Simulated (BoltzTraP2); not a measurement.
# CdSe: Seebeck coefficient across the gap

Cadmoselite (CdSe), hexagonal, space group P6₃mc (No. 186), with a = 4.300 Å and c = 7.020 Å. Bands from the unnamed code with r²SCAN, interpolated and summed by BoltzTraP2 with a constant relaxation time.

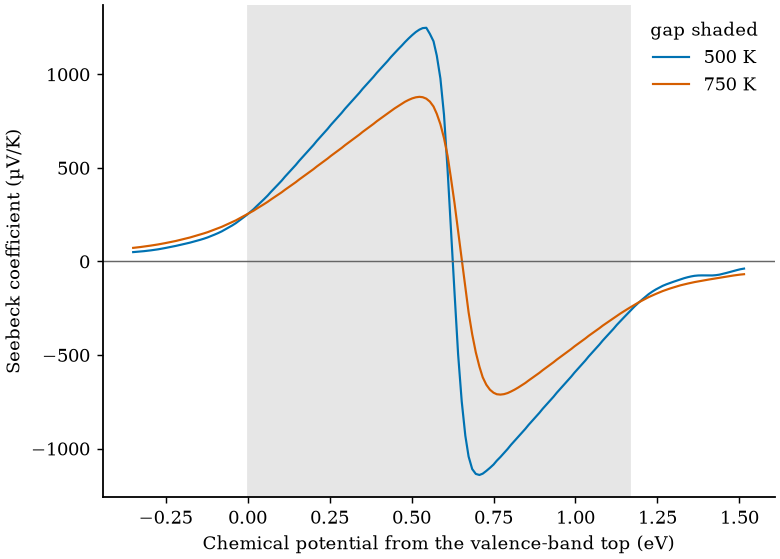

At 500 K S reaches 1248 µV/K on the hole side of the gap and −1141 µV/K on the electron side. It passes through zero at 0.63 eV, where the parts of holes and electrons cancel, close to the middle of the gap. The rule of Goldsmid and Sharp, E_g ≈ 2e|S|T at the largest |S|, gives 1.25 eV; the gap of these bands is 1.17 eV. r²SCAN tends to make gaps too small, and the peaks with them. Spin–orbit coupling is left out; it would split the bands at the edges, which can change the curves for holes most.

Values given without a source come from calculations.

Wall times in the study that this comes from, which may hold more runs than are used here (r2SCAN, CdSe, 4 atoms), all on 4 threads of Arm Neoverse V2, shared host:

| program | run | k-mesh | cutoff | dense mesh | wall time |
| --- | --- | --- | --- | --- | --- |
| unnamed code | SCF | 9×9×6 | 500 eV | – | 13 s |
| unnamed code | SCF, dense-mesh levels and bands, from a saved state | 9×9×6 | 500 eV | 12×12×6 | 27 s |
| BoltzTraP2 | BoltzTraP2 interpolation and integration | – | – | 12×12×6 | 3 s |
